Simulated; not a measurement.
**B2H2 (triplet): PBE, BLYP, r2SCAN, B97M-V, PBE0, B3LYP over vertical spin and charge gaps, def2-QZVPP**

How well do these functionals follow the top wave-function level for B2H2 (triplet) over vertical spin and charge gaps?

Program: an electronic-structure code, Gaussian basis. Level of theory: def2-QZVPP, all electrons in the functionals. These are calculated values, not measurements.

Plan: PBE, BLYP, r2SCAN, B97M-V, PBE0, B3LYP, at charge 0, triplet; charge 0, singlet; charge 0, quintet; charge 1, doublet; charge 1, quartet.

2 further runs of the same task are left out: 2 set aside as unsound or not needed.

## (1) The system

The geometry is a PBE0/def2-TZVP stationary point (not a proven minimum).

4 atoms, charge 0, spin multiplicity 3.

Atoms are counted from 1 here; the program's logs count them from 0.

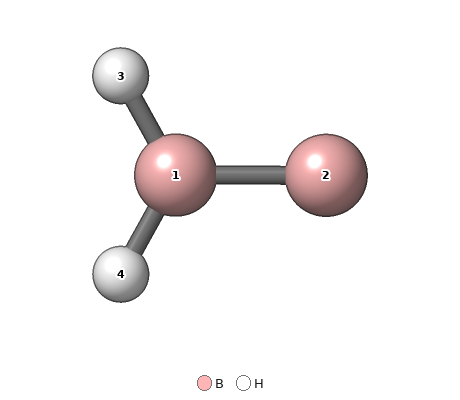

The structure; boron pink, hydrogen white; atoms are numbered from 1 in the order of the file.

No dispersion term is added; B97M-V holds VV10 nonlocal correlation. B3LYP takes the VWN-RPA correlation.

The geometry shown and the zero of energy belong to the point charge 0, triplet. The yardstick, UCCSD(T), and other wave-function levels (R restricted, U unrestricted, valence and pair active spaces) come from earlier runs.

## (2) PBE, charge 0, triplet

Input file in.yaml:

```yaml
crystal:
  periodic: [false, false, false]
  atoms:
    - {symbol: B, position_ang: [0.000000, 0.000000, 0.675628]}
    - {symbol: B, position_ang: [0.000000, 0.000000, -0.909454]}
    - {symbol: H, position_ang: [0.000000, 1.047868, 1.253990]}
    - {symbol: H, position_ang: [0.000000, -1.047868, 1.253990]}
basis:
  gaussian: {orbitals: "def2-QZVPP.json"}
magnetization: {spin_polarized: true, initial_magnetization: 2}
hamiltonian: {xc: {name: PBE}}
output: {orbitals: {seedname: orbitals}}
```

Launch:

```
$ dft run in.yaml --threads 2 --pin off --events-out ev --progress --plain --max-ram 24576MiB --backend cuda --devices 0, --max-vram 18GiB
```

Output, shortened:

```text
Functional definition: PBE
  name "PBE"
  cite "Perdew, Burke & Ernzerhof, Phys. Rev. Lett. 77, 3865 (1996) doi:10.1103/PhysRevLett.77.3865"
  parent pbe
[...]
518 factors; their error is unknown
[...]
mean field -1378.16462932 eV, -50.6466159741 hartree, gradient 3.7e-5 eV, S^2 2.003960; 0 other end points of the search recorded, 0 dependent functions left out
reference -1378.16467697 eV, -50.6466177252 hartree; 7, 5 occupied and 167, 169 virtual orbitals, 518 factors
Total energy: -1378.16467697 eV, -50.6466177252 hartree
```

It took 2.8 s on 1 × H100 (card shared with other runs) with 2 threads of AMD EPYC 7R13, shared host; peak host memory 0.74 GiB.

From the report: ⟨S²⟩ of the determinant 2.004 (pure triplet: 2.00).

## (3) PBE, charge 0, singlet

Changes to in.yaml since step 2:

```diff
@@ -9,3 +9,3 @@
   gaussian: {orbitals: "def2-QZVPP.json"}
-magnetization: {spin_polarized: true, initial_magnetization: 2}
+magnetization: {spin_polarized: true, initial_magnetization: 0}
 hamiltonian: {xc: {name: PBE}}
```

Launched as before.

Output, shortened:

```text
Functional definition: PBE
  name "PBE"
  cite "Perdew, Burke & Ernzerhof, Phys. Rev. Lett. 77, 3865 (1996) doi:10.1103/PhysRevLett.77.3865"
  parent pbe
[...]
518 factors; their error is unknown
[...]
mean field -1377.87076652 eV, -50.6358167153 hartree, gradient 3.0e-6 eV, S^2 1.005627; 12 other end points of the search recorded, 0 dependent functions left out
reference -1377.87081244 eV, -50.6358184029 hartree; 6, 6 occupied and 168, 168 virtual orbitals, 518 factors
Total energy: -1377.87081244 eV, -50.6358184029 hartree
```

Wall time 10 s (1 × H100 (card shared with other runs) with 2 threads of AMD EPYC 7R13, shared host); peak host memory 0.77 GiB.

From the report: ⟨S²⟩ of the determinant 1.006 (pure singlet: 0.00). The determinant is far from a pure spin state, so its energy mixes those of several spin states (harmless only where they are near-degenerate, as at dissociation).

From charge 0, triplet: +0.294 eV.

## (4) PBE, charge 0, quintet

Changes to in.yaml since step 3:

```diff
@@ -9,3 +9,3 @@
   gaussian: {orbitals: "def2-QZVPP.json"}
-magnetization: {spin_polarized: true, initial_magnetization: 0}
+magnetization: {spin_polarized: true, initial_magnetization: 4}
 hamiltonian: {xc: {name: PBE}}
```

Same command.

Output, shortened:

```text
Functional definition: PBE
  name "PBE"
  cite "Perdew, Burke & Ernzerhof, Phys. Rev. Lett. 77, 3865 (1996) doi:10.1103/PhysRevLett.77.3865"
  parent pbe
[...]
518 factors; their error is unknown
[...]
mean field -1373.28899443 eV, -50.4674396967 hartree, gradient 1.0e-5 eV, S^2 6.003256; 5 other end points of the search recorded, 0 dependent functions left out
reference -1373.28904385 eV, -50.4674415127 hartree; 8, 4 occupied and 166, 170 virtual orbitals, 518 factors
Total energy: -1373.28904385 eV, -50.4674415127 hartree
```

Run time: 6.5 s. Hardware: 1 × H100 (card shared with other runs) with 2 threads of AMD EPYC 7R13, shared host; peak host memory 0.77 GiB.

From the report: ⟨S²⟩ of the determinant 6.003 (pure quintet: 6.00).

From charge 0, triplet: +4.876 eV.

## (5) PBE, charge 1, doublet

Changes to in.yaml since step 4:

```diff
@@ -9,3 +9,4 @@
   gaussian: {orbitals: "def2-QZVPP.json"}
-magnetization: {spin_polarized: true, initial_magnetization: 4}
+total_charge: 1
+magnetization: {spin_polarized: true, initial_magnetization: 1}
 hamiltonian: {xc: {name: PBE}}
```

The command is unchanged.

Output, shortened:

```text
Functional definition: PBE
  name "PBE"
  cite "Perdew, Burke & Ernzerhof, Phys. Rev. Lett. 77, 3865 (1996) doi:10.1103/PhysRevLett.77.3865"
  parent pbe
[...]
518 factors; their error is unknown
[...]
mean field -1368.70182057 eV, -50.2988641667 hartree, gradient 4.7e-5 eV, S^2 0.752486; 4 other end points of the search recorded, 0 dependent functions left out
reference -1368.70185957 eV, -50.2988655998 hartree; 6, 5 occupied and 168, 169 virtual orbitals, 518 factors
Total energy: -1368.70185957 eV, -50.2988655998 hartree
```

It took 7 s on 1 × H100 (card shared with other runs) with 2 threads of AMD EPYC 7R13, shared host; peak host memory 0.76 GiB.

From the report: ⟨S²⟩ of the determinant 0.752 (pure doublet: 0.75).

From charge 0, triplet: +9.463 eV.

## (6) PBE, charge 1, quartet

Changes to in.yaml since step 5:

```diff
@@ -10,3 +10,3 @@
 total_charge: 1
-magnetization: {spin_polarized: true, initial_magnetization: 1}
+magnetization: {spin_polarized: true, initial_magnetization: 3}
 hamiltonian: {xc: {name: PBE}}
```

The command is unchanged.

Output, shortened:

```text
Functional definition: PBE
  name "PBE"
  cite "Perdew, Burke & Ernzerhof, Phys. Rev. Lett. 77, 3865 (1996) doi:10.1103/PhysRevLett.77.3865"
  parent pbe
[...]
518 factors; their error is unknown
[...]
mean field -1365.58023560 eV, -50.1841480347 hartree, gradient 4.4e-6 eV, S^2 3.754294; 3 other end points of the search recorded, 0 dependent functions left out
reference -1365.58028096 eV, -50.1841497018 hartree; 7, 4 occupied and 167, 170 virtual orbitals, 518 factors
Total energy: -1365.58028096 eV, -50.1841497018 hartree
```

It took 4.5 s on 1 × H100 (card shared with other runs) with 2 threads of AMD EPYC 7R13, shared host; peak host memory 0.76 GiB.

From the report: ⟨S²⟩ of the determinant 3.754 (pure quartet: 3.75).

From charge 0, triplet: +12.584 eV.

## (7) BLYP, charge 0, triplet

Changes to in.yaml since step 6:

```diff
@@ -9,5 +9,3 @@
   gaussian: {orbitals: "def2-QZVPP.json"}
-total_charge: 1
-magnetization: {spin_polarized: true, initial_magnetization: 3}
-hamiltonian: {xc: {name: PBE}}
-output: {orbitals: {seedname: orbitals}}
+magnetization: {spin_polarized: true, initial_magnetization: 2}
+hamiltonian: {xc: {name: BLYP}}
```

The command is unchanged.

Output, shortened:

```text
Functional definition: BLYP
  name "BLYP"
  cite "Becke, Phys. Rev. A 38, 3098 (1988) doi:10.1103/PhysRevA.38.3098"
  cite "Lee, Yang & Parr, Phys. Rev. B 37, 785 (1988) doi:10.1103/PhysRevB.37.785"
[...]
518 factors; their error is unknown
[...]
mean field -1379.95652544 eV, -50.7124669418 hartree, gradient 3.7e-5 eV, S^2 2.002979; 0 other end points of the search recorded, 0 dependent functions left out
reference -1379.95682579 eV, -50.7124779795 hartree; 7, 5 occupied and 167, 169 virtual orbitals, 518 factors
Total energy: -1379.95682579 eV, -50.7124779795 hartree
```

Run time: 2.9 s. Hardware: 1 × H100 (card shared with other runs) with 2 threads of AMD EPYC 7R13, shared host; peak host memory 0.74 GiB.

From the report: ⟨S²⟩ of the determinant 2.003 (pure triplet: 2.00).

## (8) BLYP, charge 0, singlet

Changes to in.yaml since step 7:

```diff
@@ -9,3 +9,3 @@
   gaussian: {orbitals: "def2-QZVPP.json"}
-magnetization: {spin_polarized: true, initial_magnetization: 2}
+magnetization: {spin_polarized: true, initial_magnetization: 0}
 hamiltonian: {xc: {name: BLYP}}
```

Same command.

Output, shortened:

```text
Functional definition: BLYP
  name "BLYP"
  cite "Becke, Phys. Rev. A 38, 3098 (1988) doi:10.1103/PhysRevA.38.3098"
  cite "Lee, Yang & Parr, Phys. Rev. B 37, 785 (1988) doi:10.1103/PhysRevB.37.785"
[...]
518 factors; their error is unknown
[...]
mean field -1379.73442836 eV, -50.7043050246 hartree, gradient 5.8e-6 eV, S^2 0.964586; 19 other end points of the search recorded, 0 dependent functions left out
reference -1379.73472584 eV, -50.7043159567 hartree; 6, 6 occupied and 168, 168 virtual orbitals, 518 factors
Total energy: -1379.73472584 eV, -50.7043159567 hartree
```

Wall time 14 s (1 × H100 (card shared with other runs) with 2 threads of AMD EPYC 7R13, shared host); peak host memory 0.77 GiB.

From the report: ⟨S²⟩ of the determinant 0.965 (pure singlet: 0.00). The determinant is far from a pure spin state, so its energy mixes those of several spin states (harmless only where they are near-degenerate, as at dissociation).

From charge 0, triplet: +0.222 eV.

## (9) BLYP, charge 0, quintet

Changes to in.yaml since step 8:

```diff
@@ -9,3 +9,3 @@
   gaussian: {orbitals: "def2-QZVPP.json"}
-magnetization: {spin_polarized: true, initial_magnetization: 0}
+magnetization: {spin_polarized: true, initial_magnetization: 4}
 hamiltonian: {xc: {name: BLYP}}
```

The command is unchanged.

Output, shortened:

```text
Functional definition: BLYP
  name "BLYP"
  cite "Becke, Phys. Rev. A 38, 3098 (1988) doi:10.1103/PhysRevA.38.3098"
  cite "Lee, Yang & Parr, Phys. Rev. B 37, 785 (1988) doi:10.1103/PhysRevB.37.785"
[...]
518 factors; their error is unknown
[...]
mean field -1374.77319138 eV, -50.5219829285 hartree, gradient 4.8e-5 eV, S^2 6.002985; 4 other end points of the search recorded, 0 dependent functions left out
reference -1374.77348960 eV, -50.5219938879 hartree; 8, 4 occupied and 166, 170 virtual orbitals, 518 factors
Total energy: -1374.77348960 eV, -50.5219938879 hartree
```

Run time: 6 s. Hardware: 1 × H100 (card shared with other runs) with 2 threads of AMD EPYC 7R13, shared host; peak host memory 0.76 GiB.

From the report: ⟨S²⟩ of the determinant 6.003 (pure quintet: 6.00).

From charge 0, triplet: +5.183 eV.

## (10) BLYP, charge 1, doublet

Changes to in.yaml since step 9:

```diff
@@ -9,3 +9,4 @@
   gaussian: {orbitals: "def2-QZVPP.json"}
-magnetization: {spin_polarized: true, initial_magnetization: 4}
+total_charge: 1
+magnetization: {spin_polarized: true, initial_magnetization: 1}
 hamiltonian: {xc: {name: BLYP}}
```

The command is unchanged.

Output, shortened:

```text
Functional definition: BLYP
  name "BLYP"
  cite "Becke, Phys. Rev. A 38, 3098 (1988) doi:10.1103/PhysRevA.38.3098"
  cite "Lee, Yang & Parr, Phys. Rev. B 37, 785 (1988) doi:10.1103/PhysRevB.37.785"
[...]
518 factors; their error is unknown
[...]
mean field -1370.75025808 eV, -50.3741428567 hartree, gradient 3.7e-5 eV, S^2 0.751979; 4 other end points of the search recorded, 0 dependent functions left out
reference -1370.75053365 eV, -50.3741529836 hartree; 6, 5 occupied and 168, 169 virtual orbitals, 518 factors
Total energy: -1370.75053365 eV, -50.3741529836 hartree
```

It took 8.5 s on 1 × H100 (card shared with other runs) with 2 threads of AMD EPYC 7R13, shared host; peak host memory 0.76 GiB.

From the report: ⟨S²⟩ of the determinant 0.752 (pure doublet: 0.75).

From charge 0, triplet: +9.206 eV.

## (11) BLYP, charge 1, quartet

Changes to in.yaml since step 10:

```diff
@@ -10,3 +10,3 @@
 total_charge: 1
-magnetization: {spin_polarized: true, initial_magnetization: 1}
+magnetization: {spin_polarized: true, initial_magnetization: 3}
 hamiltonian: {xc: {name: BLYP}}
```

Launched as before.

Output, shortened:

```text
Functional definition: BLYP
  name "BLYP"
  cite "Becke, Phys. Rev. A 38, 3098 (1988) doi:10.1103/PhysRevA.38.3098"
  cite "Lee, Yang & Parr, Phys. Rev. B 37, 785 (1988) doi:10.1103/PhysRevB.37.785"
[...]
518 factors; their error is unknown
[...]
mean field -1367.43388670 eV, -50.2522684562 hartree, gradient 1.0e-5 eV, S^2 3.754408; 3 other end points of the search recorded, 0 dependent functions left out
reference -1367.43417013 eV, -50.2522788721 hartree; 7, 4 occupied and 167, 170 virtual orbitals, 518 factors
Total energy: -1367.43417013 eV, -50.2522788721 hartree
```

Run time: 7 s. Hardware: 1 × H100 (card shared with other runs) with 2 threads of AMD EPYC 7R13, shared host; peak host memory 0.76 GiB.

From the report: ⟨S²⟩ of the determinant 3.754 (pure quartet: 3.75).

From charge 0, triplet: +12.523 eV.

## (12) r2SCAN, charge 0, triplet

Changes to in.yaml since step 11:

```diff
@@ -9,4 +9,3 @@
   gaussian: {orbitals: "def2-QZVPP.json"}
-total_charge: 1
-magnetization: {spin_polarized: true, initial_magnetization: 3}
-hamiltonian: {xc: {name: BLYP}}
+magnetization: {spin_polarized: true, initial_magnetization: 2}
+hamiltonian: {xc: {name: r2SCAN}}
```

Launched as before.

Output, shortened:

```text
Functional definition: r2SCAN
  name "r2SCAN"
  cite "Furness, Kaplan, Ning, Perdew & Sun, J. Phys. Chem. Lett. 11, 8208 (2020) doi:10.1021/acs.jpclett.0c02405"
  cite "Furness, Kaplan, Ning, Perdew & Sun, J. Phys. Chem. Lett. 11, 9248 (2020) doi:10.1021/acs.jpclett.0c03077"
  parent r2scan
[...]
518 factors; their error is unknown
[...]
mean field -1379.76421798 eV, -50.7053997730 hartree, gradient 2.3e-5 eV, S^2 2.006089; 0 other end points of the search recorded, 0 dependent functions left out
reference -1379.76423702 eV, -50.7054004728 hartree; 7, 5 occupied and 167, 169 virtual orbitals, 518 factors
Total energy: -1379.76423702 eV, -50.7054004728 hartree
```

Wall time 3.8 s (1 × H100 (card shared with other runs) with 2 threads of AMD EPYC 7R13, shared host); peak host memory 0.76 GiB.

From the report: ⟨S²⟩ of the determinant 2.006 (pure triplet: 2.00).

## (13) r2SCAN, charge 0, singlet

Changes to in.yaml since step 12:

```diff
@@ -9,3 +9,3 @@
   gaussian: {orbitals: "def2-QZVPP.json"}
-magnetization: {spin_polarized: true, initial_magnetization: 2}
+magnetization: {spin_polarized: true, initial_magnetization: 0}
 hamiltonian: {xc: {name: r2SCAN}}
```

Launched as before.

Output, shortened:

```text
Functional definition: r2SCAN
  name "r2SCAN"
  cite "Furness, Kaplan, Ning, Perdew & Sun, J. Phys. Chem. Lett. 11, 8208 (2020) doi:10.1021/acs.jpclett.0c02405"
  cite "Furness, Kaplan, Ning, Perdew & Sun, J. Phys. Chem. Lett. 11, 9248 (2020) doi:10.1021/acs.jpclett.0c03077"
  parent r2scan
[...]
518 factors; their error is unknown
[...]
mean field -1379.41574931 eV, -50.6925937854 hartree, gradient 5.3e-6 eV, S^2 1.011780; 5 other end points of the search recorded, 0 dependent functions left out
reference -1379.41576826 eV, -50.6925944821 hartree; 6, 6 occupied and 168, 168 virtual orbitals, 518 factors
Total energy: -1379.41576826 eV, -50.6925944821 hartree
```

It took 9 s on 1 × H100 (card shared with other runs) with 2 threads of AMD EPYC 7R13, shared host; peak host memory 0.78 GiB.

From the report: ⟨S²⟩ of the determinant 1.012 (pure singlet: 0.00). The determinant is far from a pure spin state, so its energy mixes those of several spin states (harmless only where they are near-degenerate, as at dissociation).

From charge 0, triplet: +0.348 eV.

## (14) r2SCAN, charge 0, quintet

Changes to in.yaml since step 13:

```diff
@@ -9,3 +9,3 @@
   gaussian: {orbitals: "def2-QZVPP.json"}
-magnetization: {spin_polarized: true, initial_magnetization: 0}
+magnetization: {spin_polarized: true, initial_magnetization: 4}
 hamiltonian: {xc: {name: r2SCAN}}
```

The command is unchanged.

Output, shortened:

```text
Functional definition: r2SCAN
  name "r2SCAN"
  cite "Furness, Kaplan, Ning, Perdew & Sun, J. Phys. Chem. Lett. 11, 8208 (2020) doi:10.1021/acs.jpclett.0c02405"
  cite "Furness, Kaplan, Ning, Perdew & Sun, J. Phys. Chem. Lett. 11, 9248 (2020) doi:10.1021/acs.jpclett.0c03077"
  parent r2scan
[...]
518 factors; their error is unknown
[...]
mean field -1375.07345800 eV, -50.5330175232 hartree, gradient 1.1e-5 eV, S^2 6.007333; 4 other end points of the search recorded, 0 dependent functions left out
reference -1375.07347767 eV, -50.5330182462 hartree; 8, 4 occupied and 166, 170 virtual orbitals, 518 factors
Total energy: -1375.07347767 eV, -50.5330182462 hartree
```

Wall time 3.9 s (1 × H100 (card shared with other runs) with 2 threads of AMD EPYC 7R13, shared host); peak host memory 0.77 GiB.

From the report: ⟨S²⟩ of the determinant 6.007 (pure quintet: 6.00).

From charge 0, triplet: +4.691 eV.

## (15) r2SCAN, charge 1, doublet

Changes to in.yaml since step 14:

```diff
@@ -9,3 +9,4 @@
   gaussian: {orbitals: "def2-QZVPP.json"}
-magnetization: {spin_polarized: true, initial_magnetization: 4}
+total_charge: 1
+magnetization: {spin_polarized: true, initial_magnetization: 1}
 hamiltonian: {xc: {name: r2SCAN}}
```

The command is unchanged.

Output, shortened:

```text
Functional definition: r2SCAN
  name "r2SCAN"
  cite "Furness, Kaplan, Ning, Perdew & Sun, J. Phys. Chem. Lett. 11, 8208 (2020) doi:10.1021/acs.jpclett.0c02405"
  cite "Furness, Kaplan, Ning, Perdew & Sun, J. Phys. Chem. Lett. 11, 9248 (2020) doi:10.1021/acs.jpclett.0c03077"
  parent r2scan
[...]
518 factors; their error is unknown
[...]
mean field -1370.25057482 eV, -50.3557798356 hartree, gradient 3.2e-5 eV, S^2 0.754214; 3 other end points of the search recorded, 0 dependent functions left out
reference -1370.25058808 eV, -50.3557803228 hartree; 6, 5 occupied and 168, 169 virtual orbitals, 518 factors
Total energy: -1370.25058808 eV, -50.3557803228 hartree
```

Wall time 6 s (1 × H100 (card shared with other runs) with 2 threads of AMD EPYC 7R13, shared host); peak host memory 0.77 GiB.

From the report: ⟨S²⟩ of the determinant 0.754 (pure doublet: 0.75).

From charge 0, triplet: +9.514 eV.

## (16) r2SCAN, charge 1, quartet

Changes to in.yaml since step 15:

```diff
@@ -10,3 +10,3 @@
 total_charge: 1
-magnetization: {spin_polarized: true, initial_magnetization: 1}
+magnetization: {spin_polarized: true, initial_magnetization: 3}
 hamiltonian: {xc: {name: r2SCAN}}
```

Same command.

Output, shortened:

```text
Functional definition: r2SCAN
  name "r2SCAN"
  cite "Furness, Kaplan, Ning, Perdew & Sun, J. Phys. Chem. Lett. 11, 8208 (2020) doi:10.1021/acs.jpclett.0c02405"
  cite "Furness, Kaplan, Ning, Perdew & Sun, J. Phys. Chem. Lett. 11, 9248 (2020) doi:10.1021/acs.jpclett.0c03077"
  parent r2scan
[...]
518 factors; their error is unknown
[...]
mean field -1367.12190745 eV, -50.2408034304 hartree, gradient 2.2e-6 eV, S^2 3.759759; 3 other end points of the search recorded, 0 dependent functions left out
reference -1367.12192199 eV, -50.2408039645 hartree; 7, 4 occupied and 167, 170 virtual orbitals, 518 factors
Total energy: -1367.12192199 eV, -50.2408039645 hartree
```

Run time: 7 s. Hardware: 1 × H100 (card shared with other runs) with 2 threads of AMD EPYC 7R13, shared host; peak host memory 0.77 GiB.

From the report: ⟨S²⟩ of the determinant 3.760 (pure quartet: 3.75).

From charge 0, triplet: +12.642 eV.

## (17) B97M-V, charge 0, triplet

Changes to in.yaml since step 16:

```diff
@@ -9,4 +9,3 @@
   gaussian: {orbitals: "def2-QZVPP.json"}
-total_charge: 1
-magnetization: {spin_polarized: true, initial_magnetization: 3}
-hamiltonian: {xc: {name: r2SCAN}}
+magnetization: {spin_polarized: true, initial_magnetization: 2}
+hamiltonian: {xc: {name: B97M-V}}
```

The command is unchanged.

Output, shortened:

```text
Functional definition: B97M-V
  name "B97M-V"
  cite "Mardirossian & Head-Gordon, J. Chem. Phys. 142, 074111 (2015) doi:10.1063/1.4907719"
  cite "Becke, J. Chem. Phys. 107, 8554 (1997) doi:10.1063/1.475007"
  cite "Vydrov & Van Voorhis, J. Chem. Phys. 133, 244103 (2010) doi:10.1063/1.3521275"
  # Of w^i u^j: cxij and so on, Table III.
[...]
  gx(w, u) = cx00 + cx01*u + cx02*u^2 + (cx10 + cx11*u)*w
[...]
  gos(w, u) = cos00 + cos01*u + cos03*u^3 + cos10*w + cos32*w^3*u^2
[...]
      + integral(e_c_pw_mod_opposite_spin*gos(b97_w_opposite, b97_u_opposite)) + vv10(b, c)
518 factors; their error is unknown
[...]
mean field -1381.30070631 eV, -50.7618646777 hartree, gradient 8.4e-5 eV, S^2 2.005228; 0 other end points of the search recorded, 0 dependent functions left out
reference -1381.30077437 eV, -50.7618671786 hartree; 7, 5 occupied and 167, 169 virtual orbitals, 518 factors
Total energy: -1381.30077437 eV, -50.7618671786 hartree
```

It took 3.6 s on 1 × H100 (card shared with other runs) with 2 threads of AMD EPYC 7R13, shared host; peak host memory 0.79 GiB.

From the report: ⟨S²⟩ of the determinant 2.005 (pure triplet: 2.00).

## (18) B97M-V, charge 0, singlet

Changes to in.yaml since step 17:

```diff
@@ -9,3 +9,3 @@
   gaussian: {orbitals: "def2-QZVPP.json"}
-magnetization: {spin_polarized: true, initial_magnetization: 2}
+magnetization: {spin_polarized: true, initial_magnetization: 0}
 hamiltonian: {xc: {name: B97M-V}}
```

Launched as before.

Output, shortened:

```text
Functional definition: B97M-V
  name "B97M-V"
  cite "Mardirossian & Head-Gordon, J. Chem. Phys. 142, 074111 (2015) doi:10.1063/1.4907719"
  cite "Becke, J. Chem. Phys. 107, 8554 (1997) doi:10.1063/1.475007"
  cite "Vydrov & Van Voorhis, J. Chem. Phys. 133, 244103 (2010) doi:10.1063/1.3521275"
  # Of w^i u^j: cxij and so on, Table III.
[...]
  gx(w, u) = cx00 + cx01*u + cx02*u^2 + (cx10 + cx11*u)*w
[...]
  gos(w, u) = cos00 + cos01*u + cos03*u^3 + cos10*w + cos32*w^3*u^2
[...]
      + integral(e_c_pw_mod_opposite_spin*gos(b97_w_opposite, b97_u_opposite)) + vv10(b, c)
518 factors; their error is unknown
[...]
mean field -1380.86927940 eV, -50.7460100311 hartree, gradient 8.7e-6 eV, S^2 0.925675; 19 other end points of the search recorded, 0 dependent functions left out
reference -1380.86934381 eV, -50.7460123980 hartree; 6, 6 occupied and 168, 168 virtual orbitals, 518 factors
Total energy: -1380.86934381 eV, -50.7460123980 hartree
```

Run time: 21 s. Hardware: 1 × H100 (card shared with other runs) with 2 threads of AMD EPYC 7R13, shared host; peak host memory 0.82 GiB.

From the report: ⟨S²⟩ of the determinant 0.926 (pure singlet: 0.00). The determinant is far from a pure spin state, so its energy mixes those of several spin states (harmless only where they are near-degenerate, as at dissociation).

From charge 0, triplet: +0.431 eV.

(Part 1 of 2 ends here.)
